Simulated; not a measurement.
# BiS: settings compared, part 2 of 2

## Step 3: Relaxation of cell and atoms, PBE+D3(BJ)

The input, input.yaml:

```yaml
crystal:
  lattice:
    - [2.847108, -2.804516, 0.0]
    - [2.847108, 2.804516, 0.0]
    - [-1.658287, 0.0, 10.92523]
  atoms:
    - { symbol: Bi, position: [0.810825, 0.810825, 0.657291] }
    - { symbol: Bi, position: [0.189175, 0.189175, 0.342709] }
    - { symbol: S, position: [0.266391, 0.266391, 0.614405] }
    - { symbol: S, position: [0.733609, 0.733609, 0.385595] }
hamiltonian:
  xc: pbe
  pseudopotentials: { kind: paw }
  dispersion: d3bj
kpoints:
  mp_grid: { grid: [7, 7, 3] }
scf:
  occupations: { method: fermi_dirac, width: 0.05 }
output:
  forces: true
  stress: true
  eigenvalues: true
relax:
  f_tol: 0.01
  max_steps: 40
  cell: { stress_tol: 0.05 }
```

Potentials or basis: built-in PAW.

Started as:

```bash
$ dft run input.yaml --threads 2 --pin off --max-ram 5632MiB --backend cpu --events-out ev --progress --plain --runs-dir out
```

Standard output:

```text
Warning: RAYON_NUM_THREADS=2 ignored (pool sized by the plan → 2); use --threads N
Engine: dft, x86_64-unknown-linux-gnu
Pseudopotentials: kind: paw
Pseudopotential: Bi, paw, valence charge 15, recommended cutoff 420 eV (normal), Bi.paw
Pseudopotential: S, paw, valence charge 6, recommended cutoff 420 eV (normal), S.paw
Functional definition: PBE
  parameter kappa = 0.804
  parameter beta = 0.06672455060314922
  exchange = pbe_x(kappa = kappa, mu = beta*pi^2/3)
  correlation = pbe_c(beta = beta)
Crystal: 4 atoms, lattice volume = 174.471 Å³
Basis set: ecut = 420 eV, 3411 PW (Γ), exchange–correlation on 54×54×150 points (8 copies of the dense FFT grid, shifted against one another)
Bands: 26, of which v1, the nominal top of the filled ones, is band 21 counted from 1 (20 counted from 0)
Symmetry: 4 space group operations
Space group: C2/m (ITA 12), of the structure as read, at distance tolerance 5.6e-5 Å
k-points: 44 of 147
Non-local potential: Bi, projectors of the file, l = 0: 2, l = 1: 2, l = 2: 2, l = 3: 2
Non-local potential: S, projectors of the file, l = 0: 2, l = 1: 2, l = 2: 2
PAW form: soft (Blöchl's): semilocal exchange-correlation on the pseudo side does not see the compensation charge
PAW one-centre angular grid: Bi, 590 points (default); XC on 64 Gauss nodes
PAW one-centre angular grid: S, 110 points (default); XC on 64 Gauss nodes
Initial density: superposition of atomic densities (neutral atoms: chi_scale 0, normalization atom), corrected by the library's trained network
Initial wavefunctions: pseudopotential atomic-orbital guess
Functional: x = pbe(κ = 0.804, μ = 0.2195149727645171), c = pbe(β = 0.06672455060314922)
SCF iter   1: F=—  HF=-26598.416935 eV  |F-HF|=—  |Δ(HF+E_count)|=         —  Δρ=3.03e-3  dr2=2.63e-2  ethr=1.77e-3  ⟨swp⟩=7.3  Hψ=5840  notcnv=0
preconditioner: auto → LDOS  [metal: Δε(μ)=0.019 eV  Ē_g=8.404 eV  σ=0.050 eV  W_gap=0.09  n_scr=26 (ndim 8)  ℏωp=13.2 eV  f_vac=0.347  D(μ)=2.36/eV (n_scr^D=4)  β→1.0]
SCF iter   2: F=—  HF=-26598.415328 eV  |F-HF|=—  |Δ(HF+E_count)|=   1.61e-3  Δρ=1.56e-3  dr2=7.87e-3  ethr=6.26e-5  ⟨swp⟩=2.2  Hψ=2628  notcnv=0  defer=1
SCF iter   3: F=—  HF=-26598.414304 eV  |F-HF|=—  |Δ(HF+E_count)|=   1.02e-3  Δρ=6.05e-4  dr2=1.61e-3  ethr=1.87e-5  ⟨swp⟩=2.0  Hψ=2286  notcnv=0  defer=1
SCF iter   4: F=—  HF=-26598.414069 eV  |F-HF|=—  |Δ(HF+E_count)|=   2.34e-4  Δρ=1.75e-4  dr2=1.35e-4  ethr=3.84e-6  ⟨swp⟩=2.5  Hψ=1804  notcnv=0  defer=1
SCF iter   5: F=—  HF=-26598.414070 eV  |F-HF|=—  |Δ(HF+E_count)|=   1.64e-7  Δρ=3.44e-5  dr2=4.41e-6  ethr=3.21e-7  ⟨swp⟩=2.0  Hψ=1477  notcnv=0  defer=1
SCF iter   6: F=—  HF=-26598.414180 eV  |F-HF|=—  |Δ(HF+E_count)|=   1.11e-4  Δρ=8.43e-6  dr2=1.46e-7  ethr=1.05e-8  ⟨swp⟩=3.0  Hψ=2231  notcnv=0  defer=1
SCF iter   7: F=-26598.414180 eV  HF=-26598.414180 eV  |F-HF|=5.63e-9  |Δ(HF+E_count)|=   3.89e-8  Δρ=2.00e-6  dr2=6.72e-9  ethr=2.38e-10  ⟨swp⟩=6.3  Hψ=5226  notcnv=0
SCF 1 converged in 7 iterations: F = -26598.414180 eV  dr2 = 6.72e-9
relax step   1: F+E_penalty+E_count = -26598.41418031 eV  Δ(F+E_penalty+E_count) = +0.000e0 eV  max|allowed force component| = 7.631e-2 eV/Å  Δτ_max = 0.0000 Å  P = -0.772 GPa  Ω = 174.471 Å³  (7 SCF iters, dr2 threshold 1.00e-7 eV, accepted)
Crystal: 4 atoms, lattice volume = 167.479 Å³
Basis set: ecut = 420 eV, 3297 PW (Γ), exchange–correlation on 54×54×150 points (8 copies of the dense FFT grid, shifted against one another)
Initial density: handed on by an earlier stage of this run
Initial wavefunctions: those handed on with the density
iter 1 solved again at ethr=3.18e-5 eV; its pass at ethr=3.10e-3 eV (dr2=1.33e-2 eV) is discarded
[... 220 lines left out ...]
SCF iter   2: F=—  HF=-26599.514902 eV  |F-HF|=—  |Δ(HF+E_count)|=   1.69e-4  Δρ=9.51e-5  dr2=1.54e-6  ethr=1.52e-8  ⟨swp⟩=2.4  Hψ=2075  notcnv=0
SCF iter   3: F=—  HF=-26599.514935 eV  |F-HF|=—  |Δ(HF+E_count)|=   3.29e-5  Δρ=1.05e-5  dr2=3.00e-8  ethr=3.66e-9  ⟨swp⟩=2.0  Hψ=2057  notcnv=0
SCF iter   4: F=—  HF=-26599.514935 eV  |F-HF|=—  |Δ(HF+E_count)|=   3.97e-8  Δρ=8.29e-7  dr2=1.70e-9  ethr=7.15e-11  ⟨swp⟩=2.0  Hψ=1590  notcnv=0
SCF iter   5: F=—  HF=-26599.514935 eV  |F-HF|=—  |Δ(HF+E_count)|=  4.37e-11  Δρ=3.27e-7  dr2=6.53e-10  ethr=4.05e-12  ⟨swp⟩=2.0  Hψ=2085  notcnv=0
SCF iter   6: F=—  HF=-26599.514935 eV  |F-HF|=—  |Δ(HF+E_count)|=  2.55e-11  Δρ=1.39e-7  dr2=1.07e-10  ethr=1.55e-12  ⟨swp⟩=2.0  Hψ=1401  notcnv=0
SCF iter   7: F=-26599.514935 eV  HF=-26599.514935 eV  |F-HF|=0.00e0  |Δ(HF+E_count)|=  1.46e-11  Δρ=4.20e-8  dr2=2.16e-12  ethr=1.00e-12  ⟨swp⟩=5.0  Hψ=4223  notcnv=0
SCF 20 converged in 7 iterations: F = -26599.514935 eV  dr2 = 2.16e-12
relax step  20: F+E_penalty+E_count = -26599.51493482 eV  Δ(F+E_penalty+E_count) = +2.623e-3 eV  max|allowed force component| = 1.634e-3 eV/Å  Δτ_max = 0.0000 Å  P = -0.021 GPa  Ω = 106.882 Å³  stress off target by 4.81e-2 GPa  SCF on the basis re-selected at this cell (its energy is not comparable with the rows above)  (7 SCF iters)
basis re-selected at this cell: Δ(F+E_penalty+E_count) = +2.623e-3 eV, ΔP = -0.010 GPa vs the last step (what re-selecting the basis moved, of the pressure what is left beyond the Pulay correction that the steps carried, after the strain that the cell walked since its last selection, with what the two solves' SCF thresholds leave and, on support functions, any second-order correction that the steps lacked; it is no measure of the basis error at this ecutwfc). The dense FFT grid was sized anew with the basis: this SCF ran on 27×27×50 points, the steps before it on 27×27×75, so part of this shift can come from that change (see relax.cell in the input reference). This SCF's stress stands 4.81e-2 GPa from its target on what of the cell is left free (relax.cell.stress_tol is 5.00e-2 GPa) and its largest allowed force component is 1.63e-3 eV/Å (relax.f_tol is 1.00e-2 eV/Å): within both
SCF converged after 7 iterations
Free energy (F): -26599.514935 eV
Harris-Foulkes:  -26599.514935 eV  (|F-HF|=0.00e0)
Internal energy: -26599.505557 eV  (E = F + TS)
E sigma→0 (E₀):  -26599.510246 eV
Entropy (-TS):   -0.009378 eV (-2.344 meV/atom)
Fermi energy:    9.251949 eV
--- Per-component energies (eV) ---
  E_band       = -223.059953
  E_kinetic    = 815.731543
  E_local      = -3373.895900  (includes V_loc(G=0)·N_el)
  E_nonlocal   = 1180.278362
  E_hartree    = 1100.208661
  E_xc         = -497.617042
  E_vxc        = -464.101439  (∫ρ·V_xc dr)
  E_paw        = -22526.131833  (= ΣΔE_a)
  E_vpaw       = -581.488977  (= ΣTr[D̂ρ^β])
  E_aug_tail   = -0.000858  (compensation charges beyond the density's cutoff)
  E_ewald      = -3296.507980
  E_disp       = -1.570510  (pairwise vdW)
  E_smearing   = -0.009378  (= −TS)
  E_closure    = 0.000000  (closes the sum)
  Σ components = -26599.514935   (vs F -26599.514935, Δ=0.00e0)
--- Forces (eV/Å), atoms counted from 1 ---
  atom   1  Bi    -0.00163385     0.00000000     0.00080412
  atom   2  Bi     0.00163385    -0.00000000    -0.00080412
  atom   3  S      0.00016565    -0.00000000    -0.00020785
  atom   4  S     -0.00016565     0.00000000     0.00020785
  max |Σ_I F_I| component: 2.71e-20 eV/Å
--- Stress (GPa, compression-positive) ---
       -0.012590       0.000000      -0.011568
        0.000000      -0.005620       0.000000
       -0.011568       0.000000      -0.044374
  P = ⅓ Tr σ = -0.0209 GPa (-0.209 kbar)
--- Band table (eV; the first three rows and the last of 44) ---
  k-point 0: bands = ["-14.3329", "-14.3266", "-14.2929", "-14.2864", "-14.2779", "-14.2111", "-14.2110", "-14.1546", "-14.1546", "-14.1014", "-5.7154", "-4.8107", "-0.0616", "0.5178", "3.9937", "5.1910", "5.1924", "5.3306", "5.3318", "7.6306", "9.8102", "11.5146", "12.3563", "12.5533", "13.0125", "13.1375"]
  k-point 1: bands = ["-14.3336", "-14.3259", "-14.2924", "-14.2869", "-14.2809", "-14.2137", "-14.2137", "-14.1519", "-14.1519", "-14.0979", "-5.5254", "-5.0740", "-0.3082", "0.9610", "4.6742", "4.9977", "5.0002", "5.5456", "5.5474", "6.7010", "8.2785", "12.3993", "12.6924", "12.6941", "12.8946", "13.7933"]
  k-point 2: bands = ["-14.3271", "-14.3207", "-14.2968", "-14.2903", "-14.2741", "-14.2141", "-14.2111", "-14.1566", "-14.1540", "-14.0963", "-5.5419", "-4.6765", "-0.4737", "0.0575", "3.8902", "5.3583", "5.5161", "5.5512", "5.8918", "7.6282", "9.3767", "11.3232", "11.6991", "11.8639", "12.7360", "13.2194"]
  k-point 43: bands = ["-14.3480", "-14.3405", "-14.2693", "-14.2640", "-14.2469", "-14.2258", "-14.2231", "-14.1631", "-14.1605", "-14.0595", "-3.4211", "-3.3309", "-2.0911", "-1.0040", "2.8950", "3.3897", "3.6403", "3.8620", "6.2971", "6.5150", "8.3678", "11.3983", "11.7431", "11.8315", "13.8535", "14.0461"]
--- Relaxed structure (19 steps of the walk, 19 accepted, 1 SCFs on fresh bases) ---
  F+E_penalty+E_count = -26599.51493482 eV   max|allowed force component| = 1.634e-3 eV/Å   (the final SCF, on the basis selected at the relaxed cell)
  cell:  # Å, volume = 106.8817 Å³
    - [2.786221412819209, -2.787584085066961, -0.163791168748921]
    - [2.786221412819209, 2.787584085066961, -0.163791168748921]
    - [-2.2513409883118247, 0.0, 7.0130015838610555]
  atoms:
    - { symbol: Bi, position: [0.8846309761484397, 0.8846309761484397, 0.7701744490286754] }
    - { symbol: Bi, position: [0.11536902385156049, 0.11536902385156049, 0.22982555097132462] }
    - { symbol: S, position: [0.345961950852786, 0.345961950852786, 0.7137724759449411] }
    - { symbol: S, position: [0.654038049147214, 0.654038049147214, 0.28622752405505875] }
```

It took 1.9 min on 2 threads of Intel Xeon Platinum 8259CL at 2.50GHz (Skylake/Cascade Lake), shared host; peak memory 0.58 GiB.

What came out:

```
Free energy                            : -26599.5149 eV
Relaxed volume                         : 26.72 Å³/atom
Relaxed cell                           : a = 3.945 Å, b = 3.945 Å, c = 7.366 Å, α = 104.80°, β = 104.80°, γ = 89.93°
Space group after relaxing (to 0.05 Å) : C2/m (No. 12)
Energy gained by relaxing              : 275.2 meV/atom
Ionic steps                            : 20
Band gap on the k mesh                 : none (metal or under the smearing width)
```

Step by step:
| step | energy change (eV) | largest force (eV/Å) | volume (Å³) |
| --- | --- | --- | --- |
| 1 | 0.0000 | 0.0773 | 174.47 |
| 2 | -0.0131 | 0.1710 | 167.48 |
| 3 | -0.0213 | 0.0872 | 167.84 |
| 4 | -0.0302 | 0.1858 | 158.49 |
| 5 | -0.0469 | 0.1288 | 153.67 |
| 6 | -0.0758 | 0.0798 | 144.82 |
| 7 | -0.1245 | 0.1027 | 136.52 |
| 8 | -0.1984 | 0.2231 | 128.19 |
| 9 | -0.3112 | 0.4724 | 120.38 |
| 10 | -0.4651 | 0.8187 | 112.66 |
| 11 | -0.6561 | 0.9187 | 104.54 |
| 12 | -0.9328 | 0.4810 | 105.89 |
| 13 | -1.0344 | 0.2972 | 108.79 |
| 14 | -1.0946 | 0.1128 | 107.92 |
| 15 | -1.1000 | 0.0564 | 107.16 |
| 16 | -1.1026 | 0.0297 | 107.16 |
| 17 | -1.1032 | 0.0117 | 106.82 |
| 18 | -1.1033 | 0.0052 | 106.71 |
| 19 | -1.1034 | 0.0018 | 106.88 |
| 20 | -1.1008 | 0.0018 | 106.88 |

Final structure:
```
Bi S
1.0
     2.78622   -2.78758   -0.16379
     2.78622    2.78758   -0.16379
    -2.25134    0.00000    7.01300
Bi S
2 2
Direct
  0.88463 0.88463 0.77017
  0.11537 0.11537 0.22983
  0.34596 0.34596 0.71377
  0.65404 0.65404 0.28623
```

Levels at points of the mesh, in eV from the Fermi level:
| k point | band 17 | band 18 | band 19 | band 20 | band 21 | band 22 | band 23 | band 24 | band 25 | band 26 |
| --- | --- | --- | --- | --- | --- | --- | --- | --- | --- | --- |
| (0.00, 0.00, 0.00) | -4.06 | -3.92 | -3.92 | -1.62 | 0.56 | 2.26 | 3.10 | 3.30 | 3.76 | 3.89 |

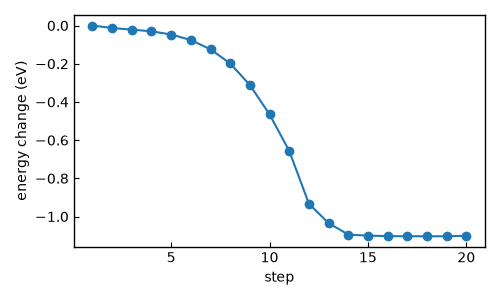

Energy along the run.

Caveat: the volume moved by over 15 %; the plane-wave basis is chosen anew once the cell has moved, so the energies of steps on either side of that aren't comparable; spin-orbit coupling is left out, which moves the levels of the heavy elements.

## Step 4: Relaxation of cell and atoms, PBE+D3(BJ)-ATM

Changes to input.yaml since step 3:

```diff
@@ -13,3 +13,3 @@
   pseudopotentials: { kind: paw }
-  dispersion: d3bj
+  dispersion: d3bjatm
 kpoints:
```

Started as:

```bash
$ dft run input.yaml --threads 2 --pin off --max-ram 5632MiB --backend cpu --events-out ev --progress --plain --runs-dir out
```

It took 2 min on 2 threads of Intel Xeon Platinum 8259CL at 2.50GHz (Skylake/Cascade Lake), shared host; peak memory 0.58 GiB.

It converged, with:

* Free energy: -26599.4335 eV
* Relaxed volume: 26.82 Å³/atom
* Relaxed cell: a = 3.948 Å, b = 3.948 Å, c = 7.381 Å, α = 104.80°, β = 104.80°, γ = 89.96°
* Space group after relaxing (to 0.05 Å): C2/m (No. 12)
* Energy gained by relaxing: 261.9 meV/atom
* Ionic steps: 20
* Largest force after relaxing: 0.006 eV/Å
* Band gap on the k mesh: none (metal or under the smearing width)

Forces in eV/Å, atoms in the order of the input:
```
Bi   0.005  0.000  0.003
Bi  -0.005  0.000 -0.003
S   -0.005  0.000 -0.004
S    0.005  0.000  0.004
```

The path:
```csv
step,energy change (eV),largest force (eV/Å),volume (Å³)
1,0.0000,0.0793,174.47
2,-0.0109,0.1663,168.04
3,-0.0185,0.0811,168.70
4,-0.0261,0.0367,164.81
5,-0.0335,0.0380,159.73
6,-0.0478,0.0283,153.12
7,-0.0718,0.0894,144.39
8,-0.1070,0.2152,136.38
9,-0.1632,0.3969,128.42
10,-0.2570,0.6465,120.72
11,-0.4029,0.9618,112.94
12,-0.6047,1.0430,104.51
13,-0.9076,0.3645,107.09
14,-0.9356,0.6627,102.73
15,-1.0104,0.3332,108.99
16,-1.0485,0.0706,107.00
17,-1.0492,0.0633,107.17
18,-1.0500,0.0096,107.52
19,-1.0501,0.0064,107.28
20,-1.0475,0.0064,107.28
```

Final structure:
```cif
data_structure
_symmetry_space_group_name_H-M 'P 1'
_symmetry_Int_Tables_number 1
_cell_length_a 3.9478
_cell_length_b 3.9478
_cell_length_c 7.3809
_cell_angle_alpha 104.796
_cell_angle_beta 104.796
_cell_angle_gamma 89.955
_cell_volume 107.28
loop_
_atom_site_label
_atom_site_type_symbol
_atom_site_fract_x
_atom_site_fract_y
_atom_site_fract_z
_atom_site_occupancy
Bi1 Bi 0.88434 0.88434 0.77041 1
Bi2 Bi 0.11566 0.11566 0.22959 1
S1 S 0.34619 0.34619 0.71403 1
S2 S 0.65381 0.65381 0.28597 1
```

Levels at points of the mesh, in eV from the Fermi level:
```tsv
k point	band 18	band 19	band 20	band 21	band 22	band 23	band 24	band 25
(0.00, 0.00, 0.00)	-3.91	-3.91	-1.62	0.55	2.26	3.12	3.30	3.77
```

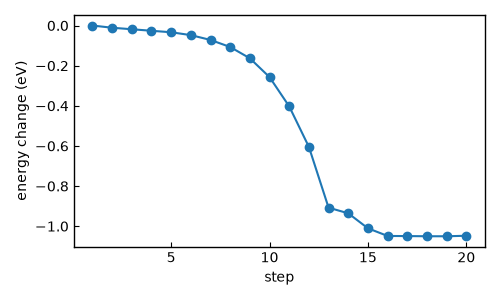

Energy along the run.

Caveat: the volume moved by over 15 %; the plane-wave basis is chosen anew once the cell has moved, so the energies of steps on either side of that aren't comparable; spin-orbit coupling is left out, which moves the levels of the heavy elements.

## Step 5: Relaxation of cell and atoms, PBE+D4

Changes to input.yaml since step 4:

```diff
@@ -13,3 +13,3 @@
   pseudopotentials: { kind: paw }
-  dispersion: d3bjatm
+  dispersion: d4
 kpoints:
```

Started as:

```bash
$ dft run input.yaml --threads 2 --pin off --max-ram 5632MiB --backend cpu --events-out ev --progress --plain --runs-dir out
```

It took 1.9 min on 2 threads of Intel Xeon Platinum 8259CL at 2.50GHz (Skylake/Cascade Lake), shared host; peak memory 0.58 GiB.

Results (log left out):

```yaml
Free_energy: -26599.6696 eV
Relaxed_volume: 26.64 Å³/atom
Relaxed_cell: a = 3.945 Å, b = 3.945 Å, c = 7.351 Å, α = 104.89°, β = 104.89°, γ = 89.93°
Space_group_after_relaxing_to_0.05_Å: C2/m (No. 12)
Energy_gained_by_relaxing: 272.9 meV/atom
Ionic_steps: 20
Largest_force_after_relaxing: 0.008 eV/Å
Band_gap_on_the_k_mesh: none (metal or under the smearing width)
```

Forces in eV/Å, atoms in the order of the input:
```
Bi   0.001  0.000  0.008
Bi  -0.001  0.000 -0.008
S   -0.002  0.000  0.002
S    0.002  0.000 -0.002
```

The path:
| step | energy change (eV) | largest force (eV/Å) | volume (Å³) |
| --- | --- | --- | --- |
| 1 | 0.0000 | 0.0898 | 174.47 |
| 2 | -0.0111 | 0.1899 | 167.29 |
| 3 | -0.0223 | 0.0822 | 168.46 |
| 4 | -0.0272 | 0.1417 | 159.47 |
| 5 | -0.0378 | 0.0666 | 158.38 |
| 6 | -0.0631 | 0.0283 | 149.84 |
| 7 | -0.0920 | 0.1830 | 140.61 |
| 8 | -0.1404 | 0.3175 | 132.47 |
| 9 | -0.2220 | 0.4961 | 124.42 |
| 10 | -0.3491 | 0.7454 | 116.76 |
| 11 | -0.5381 | 1.0587 | 108.74 |
| 12 | -0.7814 | 0.7621 | 103.06 |
| 13 | -0.9957 | 0.3503 | 109.31 |
| 14 | -1.0671 | 0.1619 | 107.94 |
| 15 | -1.0907 | 0.0705 | 107.52 |
| 16 | -1.0931 | 0.0242 | 106.83 |
| 17 | -1.0938 | 0.0356 | 106.84 |
| 18 | -1.0943 | 0.0066 | 106.72 |
| 19 | -1.0944 | 0.0085 | 106.58 |
| 20 | -1.0918 | 0.0085 | 106.58 |

Final structure:
```cif
data_structure
_symmetry_space_group_name_H-M 'P 1'
_symmetry_Int_Tables_number 1
_cell_length_a 3.9448
_cell_length_b 3.9448
_cell_length_c 7.3511
_cell_angle_alpha 104.894
_cell_angle_beta 104.894
_cell_angle_gamma 89.932
_cell_volume 106.58
loop_
_atom_site_label
_atom_site_type_symbol
_atom_site_fract_x
_atom_site_fract_y
_atom_site_fract_z
_atom_site_occupancy
Bi1 Bi 0.88430 0.88430 0.76958 1
Bi2 Bi 0.11570 0.11570 0.23042 1
S1 S 0.34651 0.34651 0.71423 1
S2 S 0.65349 0.65349 0.28577 1
```

Levels at points of the mesh, in eV from the Fermi level:
| k point | band 19 | band 20 | band 21 | band 22 | band 23 | band 24 |
| --- | --- | --- | --- | --- | --- | --- |
| (0.00, 0.00, 0.00) | -3.93 | -1.61 | 0.59 | 2.28 | 3.12 | 3.31 |

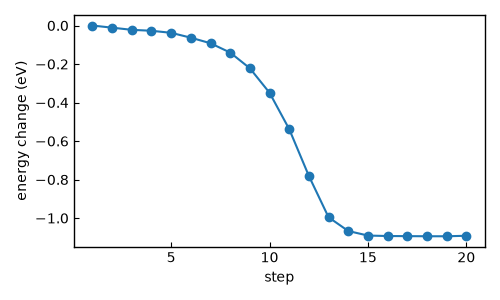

Energy along the run.

Caveat: the volume moved by over 15 %; the plane-wave basis is chosen anew once the cell has moved, so the energies of steps on either side of that aren't comparable; spin-orbit coupling is left out, which moves the levels of the heavy elements.

## Step 6: The runs side by side

| level | gap on the mesh (eV) | relaxed volume (Å³/atom) | largest force (eV/Å) |
| --- | --- | --- | --- |
| PBE | none | 43.32 | 0.01 |
| PBE+D3(BJ) | none | 26.72 | - |
| PBE+D3(BJ)-ATM | none | 26.82 | 0.01 |
| PBE+D4 | none | 26.64 | 0.01 |

Alike in all rows: task relaxation of cell and atoms; potentials or basis built-in PAW; no spin polarisation; cell relaxed; k mesh 7 × 7 × 3; cutoff (eV) 420; smearing fermi-dirac 0.05 eV.

Caveats: the plane-wave basis is chosen anew once the cell has moved, so the energies of steps on either side of that aren't comparable; spin-orbit coupling is left out, which moves the levels of the heavy elements; the volume moved by over 15 % (some runs).

Total energies depend on the potentials used, so only differences within one code and one set of settings carry meaning.
